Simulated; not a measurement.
## Single-point calculation of W4S7 (charge +2)

W4S7 (defect cell, 11 atoms in the cell, total charge +2), computed with DFT LDA+D3(BJ), scalar-relativistic, plane waves, PAW, PAW set soft_1, no spin polarisation.

The structure derives from an entry of the Crystallography Open Database. Figures and captions count atoms from 1; the log counts them from 0 in places.

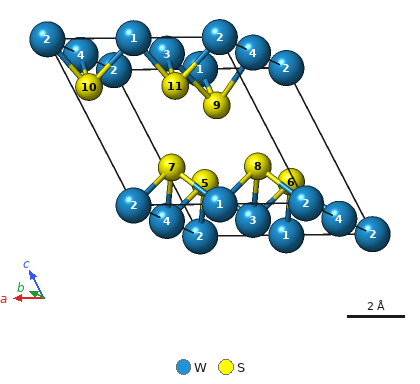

Figure 1. The structure as given in the input (ball-and-stick view of the cell of the calculation, seen at an oblique angle; atoms are numbered from 1 in the order of the input).

### The input
```yaml
crystal:
  lattice:
    - [3.099543257, -5.3685664014, 0.0]
    - [6.199086514, 0.0, 0.0]
    - [3.099543257, -1.7895221338, 5.708267761]
  atoms:
    - { symbol: W, position: [0.5006136535, 0.0006136535, 0.9981590395] }
    - { symbol: W, position: [0.0006136535, 0.0006136535, 0.9981590395] }
    - { symbol: W, position: [0.5006136535, 0.5006136535, 0.9981590395] }
    - { symbol: W, position: [0.0006136535, 0.5006136535, 0.9981590395] }
    - { symbol: S, position: [0.7428304371, 0.2428304371, 0.2715086887] }
    - { symbol: S, position: [0.2428304371, 0.2428304371, 0.2715086887] }
    - { symbol: S, position: [0.7428304371, 0.7428304371, 0.2715086887] }
    - { symbol: S, position: [0.2428304371, 0.7428304371, 0.2715086887] }
    - { symbol: S, position: [0.4279502227, 0.2948672828, 0.7242322718] }
    - { symbol: S, position: [0.9252559094, 0.9252559094, 0.7242322718] }
    - { symbol: S, position: [0.4252559094, 0.9252559094, 0.7242322718] }
total_charge: 2
basis:
  ecutwfc: 420
kpoints:
  mp_grid: { grid: [6, 6, 6] }
hamiltonian:
  xc: lda
  pseudopotentials: { kind: paw, paw: { folder: soft_1 } }
  dispersion: d3bj
scf:
  occupations: { method: gaussian, width: 0.05 }
output:
  forces: true
  stress: true
  eigenvalues: true
  write_density: true
  write_potential: true
  elf: true
  volumetric_format: npy
```

Launched with:
```bash
dft run input.yaml --threads 4 --pin off --max-ram 8192MiB --backend cpu --events-out ev --progress --plain --runs-dir out
```

### Log
```
Warning: [file] the record states the generating functional pbe (its physics header spells it `PBE`), which answers neither for hamiltonian.xc's functional nor for the lda family's — results may be inconsistent (PPs are generated against a specific XC)
Warning: [file] the record states the generating functional pbe (its physics header spells it `PBE`), which answers neither for hamiltonian.xc's functional nor for the lda family's — results may be inconsistent (PPs are generated against a specific XC)
Warning: the engine holds no damping parameters fitted to this dispersion correction and functional, so the run takes those fitted to pbe (hamiltonian.dispersion, under Limitations)
Engine: dft, x86_64-unknown-linux-gnu
Pseudopotentials: kind: paw
Pseudopotential: W, paw, valence charge 14, recommended cutoff 420 eV (normal), [file]
Pseudopotential: S, paw, valence charge 6, recommended cutoff 420 eV (normal), [file]
Functional definition: SPW92
  exchange = slater_x
  correlation = pw_c
Crystal: 11 atoms, lattice volume = 189.972 Å³
Basis set: ecut = 420 eV, 3745 PW (Γ)
Bands: 59, of which v1, the nominal top of the filled ones, is band 48 counted from 1 (47 counted from 0)
Symmetry: 1 space group operations
Space group: P1 (ITA 1), of the structure as read, at distance tolerance 5.7e-5 Å
k-points: 112 of 216 (time reversal used)
Non-local potential: W, projectors of the file, l = 0: 3, l = 1: 2, l = 2: 2, l = 3: 1
Non-local potential: S, projectors of the file, l = 0: 2, l = 1: 2, l = 2: 1
PAW form: soft (Blöchl's): semilocal exchange-correlation on the pseudo side does not see the compensation charge
PAW frozen core: W, regenerated for the run's functional, and the local potential with it (the file was generated under x = pbe(κ = 0.804, μ = 0.2195149727645171), c = pbe(β = 0.06672455060314922))
PAW frozen core: S, regenerated for the run's functional, and the local potential with it (the file was generated under x = pbe(κ = 0.804, μ = 0.2195149727645171), c = pbe(β = 0.06672455060314922))
PAW one-centre angular grid: W, 590 points (default); XC on 64 Gauss nodes
PAW one-centre angular grid: S, 110 points (default); XC on 64 Gauss nodes
Initial density: superposition of atomic densities (chi_scale 0.1, normalization cell, long waves kept (reshape's long-wave potential 0.02 eV rms))
Initial wavefunctions: pseudopotential atomic-orbital guess
Functional: x = slater, c = lda
SCF iter   1: F=—  HF=-46649.842697 eV  |F-HF|=—  |Δ(HF+E_count)|=         —  Δρ=7.85e-2  dr2=4.45e1  ethr=3.10e-3  ⟨swp⟩=7.7  Hψ=33262  notcnv=0
preconditioner: auto → LDOS  [metal: Δε(μ)=0.004 eV  Ē_g=7.714 eV  σ=0.050 eV  W_gap=0.04  n_scr=52 (ndim 8)  ℏωp=21.6 eV  f_vac=0.013  D(μ)=6.18/eV (n_scr^D=52)  β→1.0]
SCF iter   2: F=—  HF=-46647.449641 eV  |F-HF|=—  |Δ(HF+E_count)|=    2.39e0  Δρ=7.21e-2  dr2=2.90e1  ethr=3.10e-3  ⟨swp⟩=5.3  Hψ=20780  notcnv=0  defer=606
SCF iter   3: F=—  HF=-46641.643424 eV  |F-HF|=—  |Δ(HF+E_count)|=    5.81e0  Δρ=1.09e-2  dr2=4.20e-1  ethr=3.10e-3  ⟨swp⟩=5.1  Hψ=20203  notcnv=0  defer=577
SCF iter   4: F=—  HF=-46641.543724 eV  |F-HF|=—  |Δ(HF+E_count)|=   9.97e-2  Δρ=4.68e-3  dr2=1.10e-1  ethr=4.38e-4  ⟨swp⟩=3.6  Hψ=12242  notcnv=0  defer=549
SCF iter   5: F=—  HF=-46641.527205 eV  |F-HF|=—  |Δ(HF+E_count)|=   1.65e-2  Δρ=2.16e-3  dr2=2.33e-2  ethr=1.14e-4  ⟨swp⟩=2.1  Hψ=9515  notcnv=0  defer=549
SCF iter   6: F=—  HF=-46641.523756 eV  |F-HF|=—  |Δ(HF+E_count)|=   3.45e-3  Δρ=1.06e-3  dr2=4.56e-3  ethr=2.42e-5  ⟨swp⟩=2.0  Hψ=8761  notcnv=0  defer=549
SCF iter   7: F=—  HF=-46641.522927 eV  |F-HF|=—  |Δ(HF+E_count)|=   8.29e-4  Δρ=4.17e-4  dr2=8.57e-4  ethr=4.75e-6  ⟨swp⟩=2.0  Hψ=9031  notcnv=0  defer=549
SCF iter   8: F=—  HF=-46641.522775 eV  |F-HF|=—  |Δ(HF+E_count)|=   1.52e-4  Δρ=1.54e-4  dr2=7.43e-5  ethr=8.93e-7  ⟨swp⟩=2.0  Hψ=8926  notcnv=0  defer=549
SCF iter   9: F=—  HF=-46641.522776 eV  |F-HF|=—  |Δ(HF+E_count)|=   6.51e-7  Δρ=5.40e-5  dr2=9.18e-6  ethr=7.74e-8  ⟨swp⟩=2.0  Hψ=10200  notcnv=0  defer=549
SCF iter  10: F=—  HF=-46641.522775 eV  |F-HF|=—  |Δ(HF+E_count)|=   7.54e-7  Δρ=1.67e-5  dr2=6.96e-7  ethr=9.56e-9  ⟨swp⟩=2.0  Hψ=8957  notcnv=0  defer=549
SCF iter  11: F=-46641.522775 eV  HF=-46641.522775 eV  |F-HF|=3.04e-8  |Δ(HF+E_count)|=   1.17e-8  Δρ=5.20e-6  dr2=7.40e-8  ethr=1.04e-10  ⟨swp⟩=21.7  Hψ=62916  notcnv=0
SCF 1 converged in 11 iterations: F = -46641.522775 eV  dr2 = 7.40e-8
  greatest PAW one-centre occupation: 0.999 electrons in one spin orbital (limit 2), on the W atom at site 0 (counted from 0), in its partial waves of l = 0
```

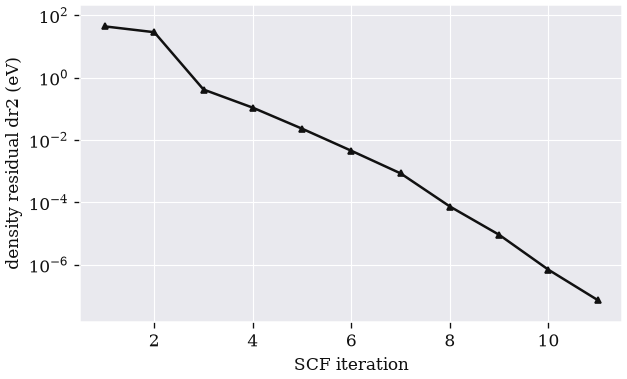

Figure 2. Convergence of the self-consistent field: density residual dr2 against the SCF iteration. The residual falls at every step.

```
SCF converged after 11 iterations
Free energy (F): -46641.522775 eV
Harris-Foulkes:  -46641.522775 eV  (|F-HF|=3.04e-8)
Internal energy: -46641.515554 eV  (E = F + TS)
E sigma→0 (E₀):  -46641.519164 eV
Entropy (-TS):   -0.007221 eV (-0.656 meV/atom)
Fermi energy:    11.623118 eV
--- Per-component energies (eV) ---
  E_band       = -751.665151
  E_kinetic    = 2410.368632
  E_local      = -6110.597082  (includes V_loc(G=0)·N_el)
  E_nonlocal   = 170.494546
  E_hartree    = 2500.858216
  E_xc         = -1663.241463
  E_vxc        = -1484.066526  (∫ρ·V_xc dr)
  E_paw        = -37334.661372  (= ΣΔE_a)
  E_vpaw       = -739.580559  (= ΣTr[D̂ρ^β])
  E_aug_tail   = 0.000596  (compensation charges beyond the density's cutoff)
  E_ewald      = -6612.019438
  E_disp       = -4.923569  (pairwise vdW)
  E_core_change = 2.205381  (= ΣΔE_core)
  E_smearing   = -0.007221  (= −TS)
  E_closure    = 0.000000  (closes the sum)
  E_deformation_potential = 37.378969  (in the stress; not in F)
  Σ components = -46641.522775   (vs F -46641.522775, Δ=0.00e0)
--- Forces (eV/Å), atoms counted from 1 ---
  atom   1  W     -4.69525518    -4.96263500     8.52965231
  atom   2  W      0.17185000     0.82135997     0.70933437
  atom   3  W     -0.55366669    -0.48814574     0.24458757
  atom   4  W     -0.74227021    -0.30504881    -0.03123292
  atom   5  S      0.19098743     0.06360334    -0.83675174
  atom   6  S      0.63138055     0.36656584    -0.13748329
  atom   7  S      0.11329224    -1.24271393     0.37387934
  atom   8  S     -0.79275043     0.13929568     0.18474671
  atom   9  S      8.40028052     6.55978928    -8.45635161
  atom  10  S     -0.25807437    -1.06727690    -0.27223212
  atom  11  S     -2.46577588     0.11518832    -0.30816233
  max |Σ_I F_I| component: 1.79e-5 eV/Å
--- Stress (GPa, compression-positive) ---
        1.173442       2.931470      -6.633785
        2.931470       1.844788      -7.775891
       -6.633785      -7.775890      10.637688
  P = ⅓ Tr σ = 4.5520 GPa (45.520 kbar)
--- Band table (eV; the first three rows and the last of 112) ---
  k-point 0: bands = ["-62.4410", "-62.4236", "-62.3476", "-62.2162", "-27.0729", "-26.9026", "-26.8234", "-26.7367", "-26.6623", "-26.6279", "-26.6099", "-26.5271", "-26.4737", "-26.4078", "-26.3934", "-26.3359", "-4.0121", "-2.0218", "-1.1096", "-1.0491", "-0.9459", "-0.9367", "-0.7423", "3.9308", "4.7353", "4.9017", "5.4963", "5.5942", "6.0027", "6.3592", "7.0218", "7.3408", "7.6606", "8.2990", "8.3510", "8.4271", "8.7517", "8.9618", "9.1996", "9.3374", "9.6329", "9.7045", "10.0138", "10.4213", "11.0250", "11.1555", "11.3851", "11.6774", "11.9249", "12.9351", "13.2702", "14.0334", "14.6557", "14.7260", "14.7356", "14.8198", "14.9592", "15.1394", "15.1810"]
  k-point 1: bands = ["-62.4410", "-62.4236", "-62.3476", "-62.2162", "-27.0729", "-26.9026", "-26.8234", "-26.7367", "-26.6623", "-26.6279", "-26.6099", "-26.5271", "-26.4737", "-26.4078", "-26.3934", "-26.3359", "-3.9387", "-2.1303", "-1.1954", "-1.0819", "-0.9436", "-0.9172", "-0.6717", "4.0342", "4.7510", "4.9194", "5.3222", "5.7158", "6.0193", "6.5065", "7.0354", "7.2363", "7.5847", "8.1677", "8.2961", "8.4693", "8.8587", "9.0312", "9.2157", "9.4024", "9.5287", "9.7680", "10.0916", "10.4036", "10.8168", "11.0514", "11.4313", "11.8467", "11.9754", "12.9769", "13.3169", "14.0160", "14.6406", "14.7063", "14.7443", "14.8238", "14.9279", "15.1267", "15.2636"]
  k-point 2: bands = ["-62.4410", "-62.4236", "-62.3476", "-62.2162", "-27.0729", "-26.9026", "-26.8234", "-26.7367", "-26.6624", "-26.6279", "-26.6099", "-26.5271", "-26.4737", "-26.4078", "-26.3934", "-26.3359", "-3.7573", "-2.3955", "-1.2646", "-1.1597", "-0.9405", "-0.9190", "-0.5557", "4.2307", "4.6864", "5.0259", "5.0926", "5.9467", "6.1346", "6.7838", "6.9513", "7.1139", "7.3889", "7.9686", "8.2213", "8.4984", "8.9832", "9.0433", "9.1740", "9.3317", "9.7250", "9.9301", "10.2119", "10.3627", "10.5475", "10.9320", "11.4439", "11.9341", "12.1302", "13.0719", "13.4077", "13.9941", "14.6160", "14.7095", "14.7516", "14.8559", "14.9258", "15.0910", "15.2055"]
  k-point 111: bands = ["-62.4400", "-62.4235", "-62.3485", "-62.2165", "-27.0458", "-26.8266", "-26.7506", "-26.7190", "-26.6571", "-26.6309", "-26.5960", "-26.5420", "-26.5021", "-26.4640", "-26.4322", "-26.4224", "-3.5312", "-2.3203", "-1.6797", "-1.0892", "-0.9724", "-0.9596", "-0.5952", "4.5835", "5.3712", "5.6308", "5.8676", "5.9961", "6.5206", "6.9674", "7.0240", "7.2352", "7.3540", "7.6671", "7.6900", "7.9103", "8.3005", "8.5327", "8.8172", "9.1958", "9.2956", "9.7323", "10.2420", "10.3638", "10.6039", "10.8192", "11.0189", "11.2096", "11.5082", "12.5436", "12.8680", "13.6335", "13.9237", "14.3069", "14.4425", "14.7233", "14.8601", "15.1474", "15.3635"]
```

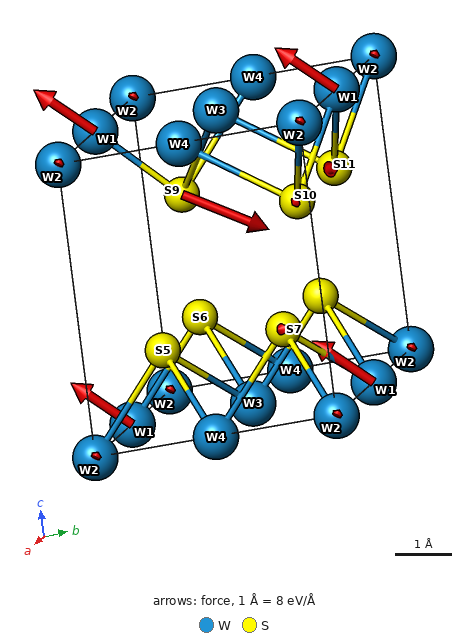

Figure 3. Forces on the atoms as red arrows (ball-and-stick view of the cell of the calculation, seen slightly off an axis; atoms are numbered from 1 in the order of the input); the smallest are left out. The largest act on S9 (13.61 eV/Å); W1 (10.93 eV/Å). The geometry is not a stationary point of this energy.

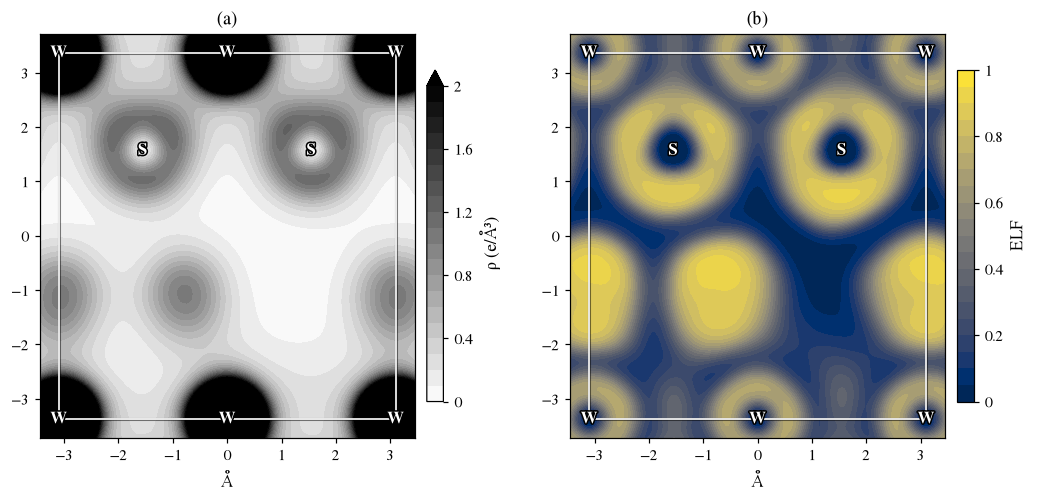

Figure 4. (a) valence pseudo-density; (b) ELF on the (101) plane of the calculation cell. Away from the nuclei the density in this plane falls to 0.02 e/Å³ at its lowest. The strong features right at W lie inside the PAW spheres (semicore, d or f shells) and say nothing about bonding. In a PAW calculation such maps are meaningful between the atoms, not at the nuclei.

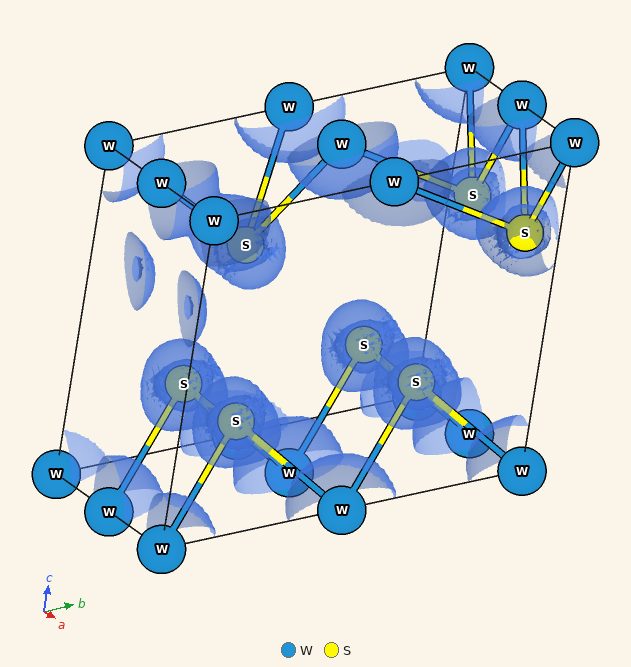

Figure 5. Isosurface of the valence pseudo-density at 1 e/Å³ (blue), seen slightly off an axis. Sticks mark near contacts. The outline is the calculation cell. At this value the density breaks into separate islands; it holds about 45 % of the electrons treated as valence (semicore included). It is pinched off along the S–S (2.30 Å) contacts. On the grid the lowest density along these lines, outside the cores, is 1.5 e/Å³ (W–S, 1.94 Å) and 0.61 e/Å³ (S–S, 2.30 Å).

### Results in brief

| quantity | value |
| --- | --- |
| outcome | converged |
| electrons treated | 96 |
| free energy | −46641.5228 eV |
| Fermi energy | 11.623 eV |
| gap on the k-point mesh | none (metallic) |
| pressure | 4.55 GPa |
| largest force (length of the vector) | 13.605 eV/Å |
| hardware | 4 threads of Intel Xeon @ 2.50GHz (Skylake/Cascade Lake), 32 GiB of memory available, shared host |
| wall time | 37 s (CPU time 2.4 min) |
| peak memory | 1.1 GiB |

### Remarks

Notes on the run: the PAW datasets were made with another functional; the dispersion correction has no parameters fitted for this combination and takes those fitted for PBE. Spin–orbit coupling is left out, which matters for W.
